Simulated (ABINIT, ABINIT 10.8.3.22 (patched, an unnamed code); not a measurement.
# Converging GW for TlBr (Pm-3m) in ABINIT

Wanted: a converged G0W0 gap of TlBr (Pm-3m), or an estimate of the limit.

Program: ABINIT 10.8.3.22 (patched build). Level of theory: PBE and many-body steps on it, plane waves. Results are calculated unless marked as measured.

**1. Set-up**

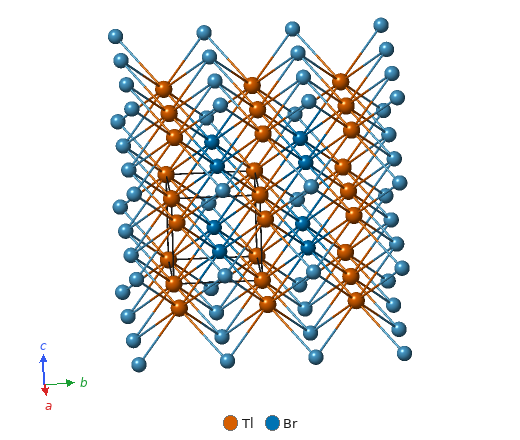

The cell as given, slightly off an axis (thallium orange, bromine blue). 2×2×2 cells are drawn. Some periodic images of atoms are drawn too.

The cell and positions come from the Crystallography Open Database and are kept as given unless a step says otherwise. Spin-orbit coupling is left out unless a step names it.

**2. Empty states on the mesh, 2×2×2 mesh, 122 bands**

This step: ABINIT 10.8.3.22 (patched build); DFT, PBE, plane waves, norm-conserving pseudopotentials.

The sums over transitions need many empty states on a uniform mesh; this step solves for them.

File run.abi:

```
acell 3*1.0 Angstrom
rprim 
  3.980000000000 0.000000000000 0.000000000000
  0.000000000000 3.980000000000 0.000000000000
  0.000000000000 0.000000000000 3.980000000000
ntypat 2
znucl 81 35
natom 2
typat 1 2
xred 
  0.000000000000 0.000000000000 0.000000000000
  0.500000000000 0.500000000000 0.500000000000
pp_dirpath "pseudos"
pseudos "Tl.upf, Br.upf"
ecut 27
ngkpt 2 2 2
nshiftk 1
shiftk 0 0 0
kptopt 1
chksymbreak 0
iscf -2
irdden 1
istwfk *1
nband 122
nbdbuf 10
tolwfr 1e-09
nstep 60
prtvol 0
indata_prefix "in"
outdata_prefix "out"
tmpdata_prefix "tmp"
```

Launch:

```
> abinit run.abi > log
```

Numbers of over 12 decimals in the logs are rounded to 6 here.

Output:

```text
.Version 10.8.3.22 of ABINIT. v10.8.2 released Aug 2026.

 Symmetries : space group Pm -3 m (#221); Bravais cP (primitive cubic)
[... echo of the input left out ...]
== DATASET  1 ==================================================================
-   mpi_nproc: 1, omp_nthreads: -1 (-1 if OMP is not activated)

--- !DatasetInfo
iteration_state: {dtset: 1, }
dimensions: {natom: 2, nkpt: 4, mband: 122, nsppol: 1, nspinor: 1, nspden: 1, mpw: 2897, }
cutoff_energies: {ecut:  27.0, pawecutdg:  -1.0, }
[...]
2.79840    2.79840    2.82575    2.87128    2.87128    2.90420    2.90420    2.90420
   2.92484    2.92484    2.93833    2.93833    2.93833    3.00665    3.00709    3.00889
   3.01448    3.01539
 prteigrs : prtvol=0 or 1, do not print more k-points.

== END DATASET(S) ==============================================================
================================================================================

 -outvars: echo values of variables after computation  --------
            nband         122
             nkpt           4
          spgroup         221
 [... the other variables as echoed above ...]

 Calculation completed.
```

Wall time 39 s (1 MPI rank of Arm Neoverse V2, shared host); peak memory 0.08 GiB.

Numbers from this step:

| Item | Value |
| --- | --- |
| gap | 1.863 eV |
| k of the valence top | 0.5, 0, 0 |
| k of the conduction bottom | 0.5, 0, 0 |
| least direct gap | 1.863 eV |
| k points computed | 4 |
| lowest point of the top converged band, above the valence top | 72.5347 eV |

On this mesh the gap is 1.863 eV.

The density comes from a self-consistent run that is not shown.

**3. Screening, 2×2×2 mesh, 22 bands, screening to 62.6 eV**

The RPA dielectric matrix is built and inverted for each q.

This step: RPA screening on PBE, plane waves, norm-conserving pseudopotentials.

Edit run.abi of step 2 so:

```diff
@@ -20,10 +20,11 @@
 chksymbreak 0
-iscf -2
-irdden 1
 istwfk *1
-nband 122
-nbdbuf 10
-tolwfr 1e-09
-nstep 60
-prtvol 0
+occopt 1
+irdwfk 1
+optdriver 3
+nband 22
+ecuteps 2.3
+inclvkb 2
+awtr 1
+symchi 1
 indata_prefix "in"
```

Launch:

```
> abinit run.abi > log
```

Output:

```text
.Version 10.8.3.22 of ABINIT. v10.8.2 released Aug 2026.

 Symmetries : space group Pm -3 m (#221); Bravais cP (primitive cubic)
[... echo of the input left out ...]
== DATASET  1 ==================================================================
-   mpi_nproc: 1, omp_nthreads: -1 (-1 if OMP is not activated)

--- !DatasetInfo
iteration_state: {dtset: 1, }
dimensions: {natom: 2, nkpt: 4, mband: 22, nsppol: 1, nspinor: 1, nspden: 1, mpw: 2897, }
cutoff_energies: {ecut:  27.0, pawecutdg:  -1.0, }
electrons: {nelect:   2.00000000E+01, charge:   0.00000000E+00, occopt:   1.00000000E+00, tsmear:   1.00000000E-02, }

 SCREENING: Calculation of the susceptibility and dielectric matrices

 Based on a program developped by R.W. Godby, V. Olevano, G. Onida, and L. Reining.
 Incorporated in ABINIT by V. Olevano, G.-M. Rignanese, and M. Torrent.
.Using double precision arithmetic ; gwpc =  8

[... cell and pseudopotentials left out ...]
--------------------------------------------------------------------------------

 ==== K-mesh for the wavefunctions ====
 Number of points in the irreducible wedge :     4
[... list of points left out ...]
 Together with 48 symmetry operations and time-reversal symmetry
 yields     8 points in the full Brillouin Zone.

 ==== Q-mesh for the screening function ====
 Number of points in the irreducible wedge :     4
[... list of points left out ...]
 Together with 48 symmetry operations and time-reversal symmetry
 yields     8 points in the full Brillouin Zone.

 setmesh: FFT mesh size selected  =    24x   24x   24
          total number of points  =        13824

 vcoul_init : cutoff-mode = AUXILIARY_FUNCTION
 q-points for optical limit:   1
     1)      0.000010    0.000020    0.000030

- screening: taking advantage of time-reversal symmetry
- Maximum band index for partially occupied states nbvw = 10
- Remaining bands to be divided among processors   nbcw = 12
- Number of bands treated by each node ~12

 Number of electrons calculated from density =   20.0000; Expected =   20.0000
 average of density, n =  0.047009
 r_s =    1.7189
 omega_plasma =   20.9145 [eV]

 calculating chi0 at frequencies [eV] :
  1    0.000000E+00    0.000000E+00
  2    0.000000E+00    2.091451E+01

--------------------------------------------------------------------------------
  q-point number  1        q = ( 0.000000, 0.000000, 0.000000) [r.l.u.]
--------------------------------------------------------------------------------
[... chi0 elements left out ...]
 For q-point:  0.000010 0.000020 0.000030
  dielectric constant =  15.9182
  dielectric constant without local fields =  18.0076

  Average fulfillment of the sum rule on Im[epsilon] for q-point    1 :     24.68  [%]
[... wings left out ...]
  q-point number  2        q = ( 0.500000, 0.000000, 0.000000) [r.l.u.]
--------------------------------------------------------------------------------
[... chi0 elements left out ...]
  Average fulfillment of the sum rule on Im[epsilon] for q-point    2 :     43.40  [%]

 [... 2 further q-points ...]
```

Run time: 2.4 s. Hardware: 1 MPI rank; peak memory 0.1 GiB.

Numbers from this step:

```yaml
eps_infinity_with_local_fields_on_this_mesh_along_the_program_s_q_direction: 15.92
the_same_without_local_fields: 18.01
plasma_frequency: 20.91 eV
plane_waves_in_the_screening_matrix: 81
```

Local fields lower ε∞ by 12 %. On a Γ-centred mesh this coarse the value itself is usually too large, while a short band sum pulls it down.

**4. 22 bands, 62.6 eV**

The self-energy is evaluated for the states that the input lists, and the levels follow from it, in one-shot runs by the linearised quasiparticle equation.

This step: G0W0 on PBE, plane waves, norm-conserving pseudopotentials.

Edit run.abi of step 3 so:

```diff
@@ -23,8 +23,17 @@
 irdwfk 1
-optdriver 3
+optdriver 4
 nband 22
+gwcalctyp 0
+ecutsigx 27
+symsigma 1
+nkptgw 2
+kptgw 
+  0.5000000000 0.0000000000 0.0000000000
+  0.0000000000 0.0000000000 0.0000000000
+bdgw 
+  8 13
+  8 12
 ecuteps 2.3
-inclvkb 2
-awtr 1
-symchi 1
+irdscr 1
+ppmodel 1
 indata_prefix "in"
```

Launch:

```
> abinit run.abi > log
```

Output:

```text
.Version 10.8.3.22 of ABINIT. v10.8.2 released Aug 2026.

 Symmetries : space group Pm -3 m (#221); Bravais cP (primitive cubic)
[... echo of the input left out ...]
== DATASET  1 ==================================================================
-   mpi_nproc: 1, omp_nthreads: -1 (-1 if OMP is not activated)

--- !DatasetInfo
iteration_state: {dtset: 1, }
dimensions: {natom: 2, nkpt: 4, mband: 22, nsppol: 1, nspinor: 1, nspden: 1, mpw: 2897, }
cutoff_energies: {ecut:  27.0, pawecutdg:  -1.0, }
electrons: {nelect:   2.00000000E+01, charge:   0.00000000E+00, occopt:   1.00000000E+00, tsmear:   1.00000000E-02, }

 SIGMA: Calculation of the GW corrections

 Based on a program developped by R.W. Godby, V. Olevano, G. Onida, and L. Reining.
 Incorporated in ABINIT by V. Olevano, G.-M. Rignanese, and M. Torrent.
.Using double precision arithmetic ; gwpc =  8

[... cell and pseudopotentials left out ...]
--------------------------------------------------------------------------------

 ==== K-mesh for the wavefunctions ====
 Number of points in the irreducible wedge :     4
[... list of points left out ...]
 Together with 48 symmetry operations and time-reversal symmetry
 yields     8 points in the full Brillouin Zone.

 ==== Q-mesh for screening function ====
 Number of points in the irreducible wedge :     4
[... list of points left out ...]
 Together with 48 symmetry operations and time-reversal symmetry
 yields     8 points in the full Brillouin Zone.

 vcoul_init : cutoff-mode = AUXILIARY_FUNCTION
 q-points for optical limit:   1
     1)      0.000010    0.000020    0.000030
 setmesh: FFT mesh size selected  =    36x   36x   36
          total number of points  =        46656

 Number of electrons calculated from density =   20.0000; Expected =   20.0000
 average of density, n =  0.047009
 r_s =    1.7189
 omega_plasma =   20.9145 [eV]

 === KS Band Gaps ===
  >>>> For spin  1
   Minimum direct gap =   1.8632 [eV], located at k-point      :   0.5000  0.0000  0.0000
   Fundamental gap    =   1.8632 [eV], Top of valence bands at :   0.5000  0.0000  0.0000
                                       Bottom of conduction at :   0.5000  0.0000  0.0000
 SIGMA fundamental parameters:
 PLASMON POLE MODEL  1
 number of plane-waves for SigmaX                 2897
 number of plane-waves for SigmaC and W             81
 number of plane-waves for wavefunctions          2897
 number of bands                                    22
 number of independent spin polarizations            1
 number of spinorial components                      1
 number of k-points in IBZ                           4
 number of q-points in IBZ                           4
 number of symmetry operations                      48
 number of k-points in BZ                            8
 number of q-points in BZ                            8
 number of frequencies for dSigma/dE                 9
 frequency step for dSigma/dE [eV]                0.25
 number of omega for Sigma on real axis              0
 max omega for Sigma on real axis  [eV]           0.00
 zcut for avoiding poles [eV]                     0.10

 EPSILON^-1 parameters (SCR file):
 dimension of the eps^-1 matrix on file             81
 dimension of the eps^-1 matrix used                81
 number of plane-waves for wavefunctions          2897
 number of bands                                    22
 number of q-points in IBZ                           4
 number of frequencies                               2
 number of real frequencies                          1
 number of imag frequencies                          1

 matrix elements of self-energy operator (all in [eV])

 Perturbative Calculation

--- !SelfEnergy_ee
iteration_state: {dtset: 1, }
kpoint     : [   0.500,    0.000,    0.000, ]
spin       : 1
KS_gap     :    1.863
QP_gap     :    2.219
Delta_QP_KS:    0.355
data: !SigmaeeData |
     Band     E0 <VxcDFT>   SigX SigC(E0)      Z dSigC/dE  Sig(E)    E-E0       E
        8   1.391 -13.101 -16.613   3.711   0.775  -0.290 -12.947   0.154   1.545
        9   1.391 -13.101 -16.613   3.711   0.775  -0.290 -12.947   0.154   1.545
       10   2.190 -13.375 -15.870   2.807   0.793  -0.261 -13.128   0.248   2.438
       11   4.053  -8.537  -5.207  -2.593   0.818  -0.222  -7.934   0.603   4.656
       12   7.964  -9.384  -5.600  -2.566   0.818  -0.222  -8.387   0.997   8.960
       13   7.964  -9.384  -5.600  -2.566   0.818  -0.222  -8.387   0.997   8.960

--- !SelfEnergy_ee
iteration_state: {dtset: 1, }
kpoint     : [   0.000,    0.000,    0.000, ]
spin       : 1
KS_gap     :    8.318
QP_gap     :    9.412
Delta_QP_KS:    1.094
data: !SigmaeeData |
     Band     E0 <VxcDFT>   SigX SigC(E0)      Z dSigC/dE  Sig(E)    E-E0       E
        8   0.893 -12.426 -16.077   3.695   0.772  -0.296 -12.392   0.034   0.926
        9   0.893 -12.426 -16.077   3.695   0.772  -0.296 -12.392   0.034   0.926
       10   0.893 -12.426 -16.077   3.695   0.772  -0.296 -12.392   0.034   0.926
       11   9.211  -7.982  -3.334  -3.274   0.821  -0.218  -6.853   1.128  10.339
       12   9.211  -7.982  -3.334  -3.274   0.821  -0.218  -6.853   1.128  10.339

== END DATASET(S) ==============================================================
================================================================================

 -outvars: echo values of variables after computation  --------
           etotal      0.0000000000E+00
            nband          22
             nkpt           4
          spgroup         221
 [... the other variables as echoed above ...]

 Calculation completed.
```

The job ended after 2.5 s (1 MPI rank; peak memory 0.11 GiB).

This step gave:

```
G0W0 gap on the points computed              : 2.218 eV
starting gap on the mesh                     : 1.863 eV
k of the valence top                         : 0.5, 0, 0
k of the conduction bottom                   : 0.5, 0, 0
Z at the valence top                         : 0.793
Z at the conduction bottom                   : 0.818
least direct G0W0 gap on the computed points : 2.218 eV
```

The gap on the mesh goes from 1.86 eV to 2.22 eV, a correction of +0.35 eV.

**5. Screening, 2×2×2 mesh, 51 bands, screening to 114.3 eV**

This step: RPA screening on PBE, plane waves, norm-conserving pseudopotentials.

Edit run.abi of step 4 so:

```diff
@@ -23,17 +23,8 @@
 irdwfk 1
-optdriver 4
-nband 22
-gwcalctyp 0
-ecutsigx 27
-symsigma 1
-nkptgw 2
-kptgw 
-  0.5000000000 0.0000000000 0.0000000000
-  0.0000000000 0.0000000000 0.0000000000
-bdgw 
-  8 13
-  8 12
-ecuteps 2.3
-irdscr 1
-ppmodel 1
+optdriver 3
+nband 51
+ecuteps 4.2
+inclvkb 2
+awtr 1
+symchi 1
 indata_prefix "in"
```

Launch:

```
> abinit run.abi > log
```

Output:

```text
.Version 10.8.3.22 of ABINIT. v10.8.2 released Aug 2026.

 Symmetries : space group Pm -3 m (#221); Bravais cP (primitive cubic)
[... echo of the input left out ...]
== DATASET  1 ==================================================================
-   mpi_nproc: 1, omp_nthreads: -1 (-1 if OMP is not activated)

--- !DatasetInfo
iteration_state: {dtset: 1, }
dimensions: {natom: 2, nkpt: 4, mband: 51, nsppol: 1, nspinor: 1, nspden: 1, mpw: 2897, }
cutoff_energies: {ecut:  27.0, pawecutdg:  -1.0, }
electrons: {nelect:   2.00000000E+01, charge:   0.00000000E+00, occopt:   1.00000000E+00, tsmear:   1.00000000E-02, }

 SCREENING: Calculation of the susceptibility and dielectric matrices

 Based on a program developped by R.W. Godby, V. Olevano, G. Onida, and L. Reining.
 Incorporated in ABINIT by V. Olevano, G.-M. Rignanese, and M. Torrent.
.Using double precision arithmetic ; gwpc =  8

[... cell and pseudopotentials left out ...]
--------------------------------------------------------------------------------

 ==== K-mesh for the wavefunctions ====
 Number of points in the irreducible wedge :     4
[... list of points left out ...]
 Together with 48 symmetry operations and time-reversal symmetry
 yields     8 points in the full Brillouin Zone.

 ==== Q-mesh for the screening function ====
 Number of points in the irreducible wedge :     4
[... list of points left out ...]
 Together with 48 symmetry operations and time-reversal symmetry
 yields     8 points in the full Brillouin Zone.

 setmesh: FFT mesh size selected  =    25x   25x   25
          total number of points  =        15625

 vcoul_init : cutoff-mode = AUXILIARY_FUNCTION
 q-points for optical limit:   1
     1)      0.000010    0.000020    0.000030

- screening: taking advantage of time-reversal symmetry
- Maximum band index for partially occupied states nbvw = 10
- Remaining bands to be divided among processors   nbcw = 41
- Number of bands treated by each node ~41

 Number of electrons calculated from density =   20.0000; Expected =   20.0000
 average of density, n =  0.047009
 r_s =    1.7189
 omega_plasma =   20.9145 [eV]

 calculating chi0 at frequencies [eV] :
  1    0.000000E+00    0.000000E+00
  2    0.000000E+00    2.091451E+01

--------------------------------------------------------------------------------
  q-point number  1        q = ( 0.000000, 0.000000, 0.000000) [r.l.u.]
--------------------------------------------------------------------------------
[... chi0 elements left out ...]
 For q-point:  0.000010 0.000020 0.000030
  dielectric constant =  15.9597
  dielectric constant without local fields =  18.1660

  Average fulfillment of the sum rule on Im[epsilon] for q-point    1 :     61.33  [%]
[... wings left out ...]
  q-point number  2        q = ( 0.500000, 0.000000, 0.000000) [r.l.u.]
--------------------------------------------------------------------------------
[... chi0 elements left out ...]
  Average fulfillment of the sum rule on Im[epsilon] for q-point    2 :     79.92  [%]

 [... 2 further q-points ...]
```

Run time: 4.7 s. Hardware: 1 MPI rank; peak memory 0.12 GiB.

This step gave:

```
ε∞ with local fields, on this mesh, along the program's q direction : 15.96
the same without local fields                                       : 18.17
plasma frequency                                                    : 20.91 eV
plane waves in the screening matrix                                 : 179
```

(Continued in part 2 of 2.)

[Paths, hosts, dates, memory and timing lines, banners, echoed tables and standing remarks are left out of the program output.]

[Logs are printed without paths, hosts, clocks, repeated set-up lines and the standing remarks that a program may print on its own settings, such as how far it seeks lower states.]

[Runs of the session that timed out or met a known fault of the program may be left out.]

[Hosts, paths, dates, database ids (printed as entryN), source tags and the programs' standing remarks are cut or masked in the printed files.]

[G0W0 gaps are taken among the corrected bands and points alone; a level outside them can change the order at an edge.]

[Where the unnamed code stands beside ABINIT at settings called matched, ABINIT's density can come from a denser mesh and the files from another edition; pairs whose starting gaps differed by over 0.03 eV were left out, so agreement reads better than it is.]
